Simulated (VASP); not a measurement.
## Co: efg calculation (part 1 of 2)

- system: Co (P6₃/mmc, 2 atoms in the cell)
- method: Kohn-Sham DFT of a periodic cell, PBEsol, VASP PAW PBE potentials, recommended, spin-polarised (VASP 6.6.1)

The structure derives from an entry of the Crystallography Open Database.

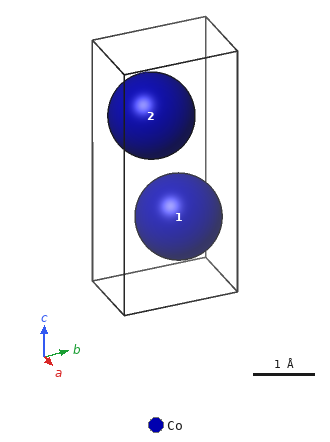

*The input geometry (spheres-only view of the cell of the calculation, seen slightly off an axis; atoms are numbered from 1 in the order of the input).*

### INCAR
```
  PREC = Accurate
  ENCUT = 200
  EDIFF = 1E-7
  ISMEAR = -1
  SIGMA = 0.05
  LREAL = False
  LASPH = True
  NELM = 120
  ALGO = Normal
  ISIF = 2
  LWAVE = False
  LCHARG = False
  ISPIN = 2
  MAGMOM = 1.5 1.5
  LORBIT = 11
  LMAXMIX = 4
  GGA = PS
  LEFG = True
```

### KPOINTS
```
regular mesh
0
Gamma
  15 15 8
```

### POSCAR
```
Co
1.0
    2.5074000000      0.0000000000      0.0000000000
   -1.2537000000      2.1714720974      0.0000000000
    0.0000000000      0.0000000000      4.0699000000
Co
2
Direct
    0.3333333333      0.6666666667      0.2500000000
    0.6666666667      0.3333333333      0.7500000000
```

Command:
```bash
cat potpaw_PBE.64/Co/POTCAR > POTCAR
mpirun -np 1 vasp_std > vasp.out
```

### OSZICAR
```
N       E                     dE             d eps       ncg     rms          rms(c)
DAV:   1     0.285058689075E+02    0.28506E+02   -0.46218E+03  8511   0.651E+02
DAV:   2    -0.174786996289E+02   -0.45985E+02   -0.42400E+02  8380   0.150E+02
DAV:   3    -0.179874900288E+02   -0.50879E+00   -0.50620E+00  9962   0.193E+01
DAV:   4    -0.179903161042E+02   -0.28261E-02   -0.28260E-02  9185   0.129E+00
DAV:   5    -0.179903616096E+02   -0.45505E-04   -0.45503E-04 10032   0.163E-01    0.182E+01
DAV:   6    -0.149771038416E+02    0.30133E+01   -0.19717E+01  8464   0.625E+01    0.572E+00
DAV:   7    -0.144976048474E+02    0.47950E+00   -0.20424E+00  8422   0.192E+01    0.279E+00
DAV:   8    -0.144966082513E+02    0.99660E-03   -0.18756E-02 10004   0.121E+00    0.132E+00
DAV:   9    -0.144878386964E+02    0.87696E-02   -0.23418E-03 10539   0.587E-01    0.608E-01
DAV:  10    -0.144879109826E+02   -0.72286E-04   -0.20220E-04  9421   0.167E-01    0.456E-01
DAV:  11    -0.144872748005E+02    0.63618E-03   -0.38506E-04  9458   0.234E-01    0.326E-02
DAV:  12    -0.144872255622E+02    0.49238E-04   -0.24206E-05  9220   0.413E-02    0.118E-02
DAV:  13    -0.144872532136E+02   -0.27651E-04   -0.59442E-07  9191   0.781E-03    0.106E-02
DAV:  14    -0.144872548412E+02   -0.16276E-05   -0.26202E-07  8679   0.550E-03    0.491E-03
DAV:  15    -0.144872571098E+02   -0.22687E-05   -0.67190E-08  4309   0.339E-03    0.427E-04
DAV:  16    -0.144872573587E+02   -0.24886E-06   -0.58310E-09  4288   0.668E-04    0.206E-04
DAV:  17    -0.144872570241E+02    0.33455E-06   -0.53019E-10  4239   0.225E-04    0.880E-05
DAV:  18    -0.144872569149E+02    0.10927E-06   -0.72025E-11  4204   0.813E-05    0.172E-05
DAV:  19    -0.144872569079E+02    0.69904E-08   -0.15375E-11  4176   0.327E-05
   1 F= -.14487257E+02 E0= -.14479721E+02  d E =-.150719E-01  mag=     3.2495
```

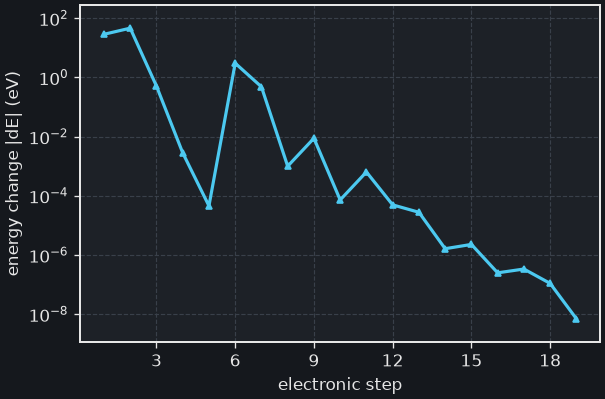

*Convergence of the self-consistent field: energy change |dE| against the electronic step.*

It takes 19 electronic steps. The density is held fixed in the first few steps, and dE rises again when its update begins.

### Parts of OUTCAR
```
PREC = Accurate
   ENCUT = 200
   EDIFF = 1E-7
   ISMEAR = -1
   LREAL = False
   LASPH = True
   NELM = 120
   ISIF = 2
   ISPIN = 2
   LORBIT = 11
   GGA = PS

 ion  position               nearest neighbor table
   1  0.333  0.667  0.250-   2 2.50   2 2.50   2 2.50   2 2.50   2 2.50   2 2.50
   2  0.667  0.333  0.750-   1 2.50   1 2.50   1 2.50   1 2.50   1 2.50   1 2.50

  LATTYP: Found a hexagonal cell.
 ALAT       =     2.5074000000
 C/A-ratio  =     1.6231554598

  Lattice vectors:

 A1 = (   2.5074000000,   0.0000000000,   0.0000000000)
 A2 = (  -1.2537000000,   2.1714720974,   0.0000000000)
 A3 = (   0.0000000000,   0.0000000000,   4.0699000000)

Analysis of symmetry for initial positions (statically):
=====================================================================
 Subroutine PRICEL returns:
 Original cell was already a primitive cell.

 Routine SETGRP: Setting up the symmetry group for a
 hexagonal supercell.

 Subroutine GETGRP returns: Found 24 space group operations
 (whereof 12 operations were pure point group operations)
 out of a pool of 24 trial point group operations.

The static configuration has the point symmetry D_3d.
 The point group associated with its full space group is D_6h.

Analysis of symmetry for dynamics (positions and initial velocities):
=====================================================================
 Subroutine PRICEL returns:
 Original cell was already a primitive cell.

 Routine SETGRP: Setting up the symmetry group for a
 hexagonal supercell.

 Subroutine GETGRP returns: Found 24 space group operations
 (whereof 12 operations were pure point group operations)
 out of a pool of 24 trial point group operations.

The dynamic configuration has the point symmetry D_3d.
 The point group associated with its full space group is D_6h.

Analysis of structural, dynamic, and magnetic symmetry:
=====================================================================
 Subroutine PRICEL returns:
 Original cell was already a primitive cell.

 Routine SETGRP: Setting up the symmetry group for a
 hexagonal supercell.

 Subroutine GETGRP returns: Found 24 space group operations
 (whereof 12 operations were pure point group operations)
 out of a pool of 24 trial point group operations.

The overall configuration has the point symmetry D_3d.
 The point group associated with its full space group is D_6h.

 Subroutine INISYM returns: Found 24 space group operations
 (whereof 12 operations are pure point group operations),
 and found     1 'primitive' translations

----------------------------------------------------------------------------------------

                                     Primitive cell

  volume of cell :      22.1596

  direct lattice vectors                    reciprocal lattice vectors
     2.507400000  0.000000000  0.000000000     0.398819494  0.230258542  0.000000000
    -1.253700000  2.171472097  0.000000000     0.000000000  0.460517085  0.000000000
     0.000000000  0.000000000  4.069900000     0.000000000  0.000000000  0.245706283

  length of vectors
     2.507400000  2.507400000  4.069900000     0.460517085  0.460517085  0.245706283

  position of ions in fractional coordinates (direct lattice)
     0.333333333  0.666666667  0.250000000
     0.666666667  0.333333333  0.750000000

  ion indices of the primitive-cell ions
   primitive index   ion index
                 1           1
                 2           2

----------------------------------------------------------------------------------------

 KPOINTS: regular mesh

Automatic generation of k-mesh.
 Grid dimensions read from file:
 generate k-points for:   15   15    8

 Generating k-lattice:

  Cartesian coordinates                     Fractional coordinates (reciprocal lattice)
     0.026587966  0.015350569  0.000000000     0.066666667  0.000000000  0.000000000
     0.000000000  0.030701139  0.000000000     0.000000000  0.066666667  0.000000000
     0.000000000  0.000000000  0.030713285     0.000000000  0.000000000  0.125000000

  Length of vectors
     0.030701139  0.030701139  0.030713285

  Shift w.r.t. Gamma in fractional coordinates (k-lattice)
     0.000000000  0.000000000  0.000000000

 Subroutine IBZKPT returns following result:
 ===========================================

 Found    135 irreducible k-points:

 Following reciprocal coordinates:
            Coordinates               Weight
  0.000000  0.000000  0.000000      1.000000
  0.066667 -0.000000  0.000000      6.000000
  0.133333 -0.000000  0.000000      6.000000
  0.200000 -0.000000  0.000000      6.000000
  0.266667 -0.000000  0.000000      6.000000
  0.333333  0.000000  0.000000      6.000000
  0.400000 -0.000000  0.000000      6.000000
  0.466667 -0.000000  0.000000      6.000000
  0.066667  0.066667  0.000000      6.000000
  0.133333  0.066667  0.000000     12.000000
  0.200000  0.066667  0.000000     12.000000
  0.266667  0.066667  0.000000     12.000000
  0.333333  0.066667  0.000000     12.000000
  0.400000  0.066667  0.000000     12.000000
  0.466667  0.066667  0.000000      6.000000
  0.133333  0.133333  0.000000      6.000000
  0.200000  0.133333  0.000000     12.000000
  0.266667  0.133333  0.000000     12.000000
  0.333333  0.133333  0.000000     12.000000
  0.400000  0.133333  0.000000     12.000000
  0.200000  0.200000  0.000000      6.000000
  0.266667  0.200000  0.000000     12.000000
  0.333333  0.200000  0.000000     12.000000
  0.400000  0.200000  0.000000      6.000000
 [... further k-points ...]
   k-points           NKPTS =    135   k-points in BZ     NKDIM =    135   number of bands    NBANDS=     15
   number of dos      NEDOS =    301   number of ions     NIONS =      2
   total plane-waves  NPLWV =   2880
   dimension x,y,z NGX =    12 NGY =   12 NGZ =   20
   dimension x,y,z NGXF=    24 NGYF=   24 NGZF=   40
   ions per type =               2
   NGX,Y,Z   is equivalent  to a cutoff of   7.96,  7.96,  8.17 a.u.
   NGXF,Y,Z  is equivalent  to a cutoff of  15.91, 15.91, 16.34 a.u.
 SYSTEM =  unknown system
   PREC   = accura    normal or accurate (medium, high low for compatibility)
   ISTART =      0    job   : 0-new  1-cont  2-samecut
   ICHARG =      2    charge: 1-file 2-atom 10-const
   ISPIN  =      2    spin polarized calculation?
   LNONCOLLINEAR =      F non collinear calculations
   LSORBIT =      F    spin-orbit coupling
   LASPH  =      T    aspherical Exc in radial PAW
   ENCUT  =  200.0 eV  14.70 Ry    3.83 a.u.   2.89  2.89  4.69*2*pi/ulx,y,z
   NELM   =    120;   NELMIN=  2; NELMDL= -5     # of ELM steps
   EDIFF  = 0.1E-06   stopping-criterion for ELM
   LREAL  =      F    real-space projection
   EDIFFG = 0.1E-05   stopping-criterion for IOM
   NSW    =      0    number of steps for IOM
   IBRION =     -1    ionic relax: 0-MD 1-quasi-New 2-CG
   NFREE  =      0    steps in history (QN), initial steepest desc. (CG)
   ISIF   =      2    stress and relaxation
   ISYM   =      2    0-nonsym 1-usesym 2-fastsym
   POTIM  = 0.5000    time-step for ionic-motion
   TEBEG  =    0.0;   TEEND  =   0.0 temperature during run
   PSTRESS=    0.0 pullay stress
   NELECT =      18.0000    total number of electrons
   NUPDOWN=      -1.0000    fix difference up-down
   EMIN   =  10.00;   EMAX   =-10.00  energy-range for DOS
   EFERMI =   0.00;   METHOD = LEGACY
   ISMEAR =    -1;   SIGMA  =   0.05  broadening in eV -4-tet -1-fermi 0-gaus
   EFERMI_NEDOS =   21; number of points for ismear=-14 and -15
   IALGO  =     38    algorithm
   IMIX   =      4    mixing-type and parameters
     AMIX     =   0.40;   BMIX     =  1.00
     AMIX_MAG =   1.60;   BMIX_MAG =  1.00
  volume/ion in A,a.u.               =      11.08        74.77
  Fermi-wavevector in a.u.,A,eV,Ry     =   1.527490  2.886538 31.745475  2.333227
  Thomas-Fermi vector in A             =   2.635379
   LORBIT       =     11    0 simple, 1 ext, 2 COOP (PROOUT), +10 PAW based schemes
   GGA     = PS    functional components
   LHFCALC =     F    Hartree Fock is set to
   AEXX    =    0.0000 exact exchange contribution
   IVDW    =     0    specifies the selected vdW correction
   LEPSILON=     F    determine dielectric tensor
   LRPA    =     F    only Hartree local field effects (RPA)
 spin polarized calculation
  energy-cutoff  :      200.00
  volume of cell :       22.16
 maximum number of plane-waves:       150
 NGX is ok and might be reduce to    12
   NGX =  5   NGY =  5   NGZ =  9

 number of electron      18.0000048 magnetization       3.2494550

 Free energy of the ion-electron system (eV)
  ---------------------------------------------------
  ext. energy  EPLUGINS =         0.00000000
  ---------------------------------------------------
  free energy    TOTEN  =       -14.48725691 eV

  energy without entropy =      -14.47218501  energy(sigma->0) =      -14.47972096

 E-fermi :   9.4948     XC(G=0): -13.4353     alpha+bet :-17.3599

 val. band max:        9.4948227733   @ k =   0.2000   0.1333   0.1250
 cond. band min:       9.4984461821   @ k =   0.1333   0.0667   0.0000
 fundamental gap:      0.0036234088
 Fermi energy:         9.4948400777

 spin component 1
```

Timing: the VASP run behind this (2 atoms in its input) took 16 s of wall time on one MPI rank of Intel Xeon 6975P-C (Granite Rapids). The host was shared with other jobs.
